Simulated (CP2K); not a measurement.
# HF/3-21G run of HCN (hydrogen cyanide)

What is the vertical ionisation energy of HCN (hydrogen cyanide) at HF/3-21G? 

Program for the calculation: CP2K 2026.2.

8 further runs of the same task are left out: 7 that didn't finish, 1 set aside as unsound or not needed.

**Measured values to compare with.**

From NIST CCCBDB, for the gas: vertical ionisation energy 13.61 eV; dipole moment 2.98 D.

How close the calculation comes is told below.

## 1. The structure to begin with

The species is HCN (3 atoms), meant as a singlet with charge 0. As SMILES, `C#N`. Geometry: relaxed at PBE0-D4/def2-TZVP.

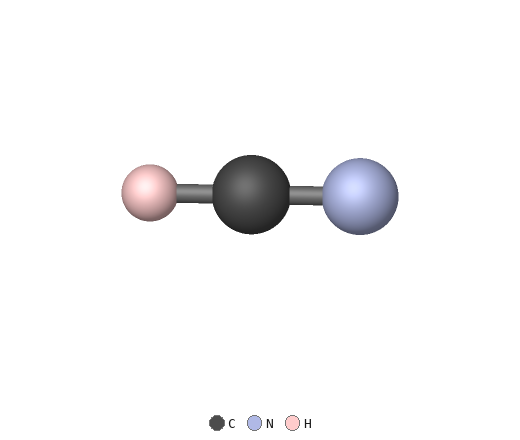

Viewed from a chosen angle; carbon dark grey, nitrogen light blue, hydrogen pink.

## 2. The energy at HF/3-21G

Contents of run.inp:

```
&GLOBAL
  PROJECT_NAME run
  RUN_TYPE ENERGY
  PRINT_LEVEL MEDIUM
&END

&FORCE_EVAL
  METHOD Quickstep
  &DFT
    BASIS_SET_FILE_NAME ./3_21g.basis
    POTENTIAL_FILE_NAME POTENTIAL
    ! Quickstep
    &QS
      METHOD GAPW
      EPS_DEFAULT 1.0E-10
    &END
    ! real-space grids
    &MGRID
      CUTOFF 280
      REL_CUTOFF 50
      NGRIDS 4
    &END
    &POISSON
      PERIODIC NONE
      POISSON_SOLVER MULTIPOLE
    &END
    &SCF
      SCF_GUESS ATOMIC
      EPS_SCF 1.0E-07
      MAX_SCF 150
      ADDED_MOS 3
      &DIAGONALIZATION
        ALGORITHM STANDARD
      &END
      &MIXING
        METHOD DIRECT_P_MIXING
        ALPHA 0.4
      &END
    &END
    ! exchange and correlation
    &XC
      &XC_FUNCTIONAL NONE
      &END
      ! exact exchange
      &HF
        FRACTION 1
        &SCREENING
          EPS_SCHWARZ 1.0E-10
        &END
        &MEMORY
          MAX_MEMORY 1050
        &END
      &END
    &END
    &PRINT
      &MOMENTS
        PERIODIC F
        REFERENCE COM
        MAX_MOMENT 1
      &END
      &MO ON
        ENERGIES T
        OCCUPATION_NUMBERS T
        NDIGITS 6
        &EACH
          QS_SCF 0
        &END
        ADD_LAST NUMERIC
      &END
      &LOWDIN ON
      &END
      &HIRSHFELD OFF
      &END
    &END
  &END
  &SUBSYS
    ! vacuum box
    &CELL
      ABC 7.5 9.1 7.5
      PERIODIC NONE
    &END
    &COORD
      SCALED T
      C    0.49888000   0.49597802   0.49887333
      N    0.53322667   0.61525275   0.53364667
      H    0.46677333   0.38474725   0.46635333
    &END
    &KIND C
      BASIS_SET 3-21G
      POTENTIAL ALL
      LEBEDEV_GRID 194
      RADIAL_GRID 100
    &END
    &KIND N
      BASIS_SET 3-21G
      POTENTIAL ALL
      LEBEDEV_GRID 194
      RADIAL_GRID 100
    &END
    &KIND H
      BASIS_SET 3-21G
      POTENTIAL ALL
      LEBEDEV_GRID 194
      RADIAL_GRID 100
    &END
  &END
&END
```

On the command line:

```
$ OMP_NUM_THREADS=1 cp2k.psmp run.inp > run.out
```

The log of the run:

```text
CP2K| version string:                                       CP2K version 2026.2
 CP2K| Input file name                                                   run.inp

 GLOBAL| Basis set file name                                       ./3_21g.basis
 GLOBAL| Potential file name                                           POTENTIAL
 GLOBAL| Coordinate file name                                      __STD_INPUT__
 GLOBAL| Method name                                                        CP2K
 GLOBAL| Project name                                                        run
 GLOBAL| Run type                                                         ENERGY
 GLOBAL| FFT library                                                       FFTW3
 GLOBAL| Diagonalization library                                       ScaLAPACK
 GLOBAL| Global print level                                               MEDIUM
 GLOBAL| Total number of message passing processes                             1
 GLOBAL| Number of threads for this process                                    1
 GLOBAL| CPU model name                          AMD EPYC 9R45 96-Core Processor

 CELL| Volume [angstrom^3]:                                           511.875000
 CELL| Vector a [angstrom]:       7.500     0.000     0.000   |a| =     7.500000
 CELL| Vector b [angstrom]:       0.000     9.100     0.000   |b| =     9.100000
 CELL| Vector c [angstrom]:       0.000     0.000     7.500   |c| =     7.500000
 CELL| Angle (b,c), alpha [degree]:                                    90.000000
 CELL| Angle (a,c), beta  [degree]:                                    90.000000
 CELL| Angle (a,b), gamma [degree]:                                    90.000000
 CELL| Numerically orthorhombic:                                             YES
 CELL| Periodicity                                                          NONE

 GENERATE|  Preliminary Number of Bonds generated:                             0
 GENERATE|  Achieved consistency in connectivity generation.

 PW_GRID| Information for grid number                                          1
 PW_GRID| Cutoff [a.u.]                                                     38.4
 PW_GRID| spherical cutoff:                                                   NO
 PW_GRID|   Bounds   1              0      49                Points:          50
 PW_GRID|   Bounds   2              0      49                Points:          50
 PW_GRID|   Bounds   3              0      49                Points:          50
 PW_GRID| Volume element (a.u.^3)  0.2763E-01     Volume (a.u.^3)      3454.3038
 PW_GRID| Grid span                                                    HALFSPACE

 DFT| Spin restricted Kohn-Sham (RKS) calculation                            RKS
 DFT| Multiplicity                                                             1
 DFT| Number of spin states                                                    1
 DFT| Charge                                                                   0
 DFT| Self-interaction correction (SIC)                                       NO
 DFT| Cutoffs: density                                              1.000000E-10
 DFT|          gradient                                             1.000000E-10
 DFT|          tau                                                  1.000000E-10
 DFT|          cutoff_smoothing_range                               0.000000E+00
 DFT| XC density smoothing                                                  NONE
 DFT| XC derivatives                                                          PW

 FUNCTIONAL| NO EXCHANGE-CORRELATION FUNCTIONAL USED.

[... 201 lines left out ...]
  Step     Update method      Time    Convergence         Total energy    Change
[... 1 line left out ...]
  Decoupling Energy:                                              -0.0000021511
[... 2 lines left out ...]
  Decoupling Energy:                                               0.0002133292
[... 1 line left out ...]
  Decoupling Energy:                                               0.0003432004
[... 1 line left out ...]
  Decoupling Energy:                                               0.0004058982
[... 1 line left out ...]
  Decoupling Energy:                                               0.0004347014
[... 1 line left out ...]
  Decoupling Energy:                                               0.0004458589
[... 1 line left out ...]
  Decoupling Energy:                                               0.0004483402
[... 1 line left out ...]
  Decoupling Energy:                                               0.0004300695
[... 1 line left out ...]
  Decoupling Energy:                                               0.0004304106
[... 1 line left out ...]
  Decoupling Energy:                                               0.0004300571
[... 1 line left out ...]
  Decoupling Energy:                                               0.0004299710
[... 1 line left out ...]
  Decoupling Energy:                                               0.0004300540
[... 1 line left out ...]
  Decoupling Energy:                                               0.0004300433
[... 1 line left out ...]
  Decoupling Energy:                                               0.0004300444
[... 1 line left out ...]
  Decoupling Energy:                                               0.0004300439
[... 1 line left out ...]
  Decoupling Energy:                                               0.0004300438
[... 2 lines left out ...]
  *** SCF run converged in    16 steps ***

  Electronic density on regular grids:         -9.9735926601        4.0264073399
  Core density on regular grids:                1.0000000010      -12.9999999990
  Hard and soft densities (Lebedev):          -17.7708041399      -13.7443831348
  Total Rho_soft + Rho1_hard - Rho1_soft      -14.0000136652
  Total charge density (r-space):             -13.0000136642
  Total Rho_soft + Rho0_soft (g-space):        -0.0000136957

  Overlap energy of the core charge distribution:               0.00003587405272
  Self energy of the core charge distribution:                -78.32279732110520
  Core Hamiltonian energy:                                    -14.15605368074198
  Hartree energy:                                              28.70586963390060
  Exchange-correlation energy:                                  0.00000000000000
  Hartree-Fock Exchange energy:                               -11.99592730045610

  GAPW| Exc from hard and soft atomic rho1:                     0.00000000000000
  GAPW| local Eh = 1 center integrals:                        -16.58468549796563

  Total energy:                                               -92.35355829231558

 MO| EIGENVALUES AND OCCUPATION NUMBERS
 MO|
 MO|  Index      Eigenvalue [a.u.]        Eigenvalue [eV]             Occupation
 MO|      1             -15.528836            -422.561125               2.000000
 MO|      2             -11.234763            -305.713440               2.000000
 MO|      3              -1.263198             -34.373373               2.000000
[... 6 lines of this table left out ...]
 MO|     10               0.257015               6.993732               0.000000
 MO| Sum:                                                              14.000000
 MO| E(Fermi):           -0.496477 a.u.        -13.509825 eV
 MO| Band gap:            0.707124 a.u.         19.241817 eV

 !-----------------------------------------------------------------------------!
                     Mulliken Population Analysis

 #  Atom  Element  Kind  Atomic population                           Net charge
       1     C        1          5.939227                              0.060773
       2     N        2          7.430820                             -0.430820
       3     H        3          0.629953                              0.370047
 # Total charge                             14.000000                  0.000000

 !-----------------------------------------------------------------------------!

 LOWDIN POPULATION ANALYSIS

 #  Atom  Element  Kind  Atomic population                           Net charge
       1     C        1          6.142010                             -0.142010
       2     N        2          7.017930                             -0.017930
       3     H        3          0.840060                              0.159940
 # Total charge                             14.000000                  0.000000

 ELECTRIC/MAGNETIC MOMENTS
  Reference Point [Bohr]              7.30592331      9.52079981      7.30874442
  Charges
    Electronic=    -14.00000000    Core=    14.00000000    Total=     0.00000000
  Dipoles are based on the traditional operator.
  Dipole moment [Debye]
    X= -0.6948322E+00 Y= -0.2912276E+01 Z= -0.7036315E+00  Total=      3.0755876

 ENERGY| Total FORCE_EVAL ( QS ) energy [hartree]            -92.353558292315583

 MEMORY| Estimated peak process memory [MiB]                                 386

 -------------------------------------------------------------------------------
 ----                             MULTIGRID INFO                            ----
 -------------------------------------------------------------------------------
 count for grid        1:           1497          cutoff [a.u.]          140.00
 count for grid        2:            271          cutoff [a.u.]           46.67
 count for grid        3:            114          cutoff [a.u.]           15.56
 count for grid        4:             12          cutoff [a.u.]            5.19
 total gridlevel count  :           1894

 -------------------------------------------------------------------------------
 -                                                                             -
 -                                T I M I N G                                  -
 -                                                                             -
 -------------------------------------------------------------------------------
 SUBROUTINE                       CALLS  ASD         SELF TIME        TOTAL TIME
                                MAXIMUM       AVERAGE  MAXIMUM  AVERAGE  MAXIMUM
 CP2K                                 1  1.0    0.006    0.006    1.306    1.306
 qs_energies                          1  2.0    0.000    0.000    1.178    1.178
 scf_env_do_scf                       1  3.0    0.000    0.000    1.118    1.118
 scf_env_do_scf_inner_loop           16  4.0    0.001    0.001    1.118    1.118
 qs_ks_update_qs_env                 16  5.0    0.000    0.000    0.790    0.790
 rebuild_ks_matrix                   16  6.0    0.000    0.000    0.789    0.789
 qs_ks_build_kohn_sham_matrix        16  7.0    0.002    0.002    0.789    0.789
 fft_wrap_pw1pw2                    182  9.3    0.001    0.001    0.664    0.664
 fft_wrap_pw1pw2_140                 83 10.1    0.016    0.016    0.612    0.612
 fft3d_s                            183 11.3    0.419    0.419    0.425    0.425
 qs_rho_update_rho_low               17  5.0    0.000    0.000    0.334    0.334
 calculate_rho_elec                  17  6.0    0.018    0.018    0.333    0.333
 density_rs2pw                       17  7.0    0.000    0.000    0.299    0.299
 hfx_ks_matrix                       16  8.0    0.000    0.000    0.176    0.176
 integrate_four_center               16  9.0    0.003    0.003    0.175    0.175
 -------------------------------------------------------------------------------

 -------------------------------------------------------------------------------
```

It took 2.1 s on 1 thread of AMD EPYC 9R45 (Zen 5), shared host; peak memory 0.38 GiB.

[end of part 1 of 2]
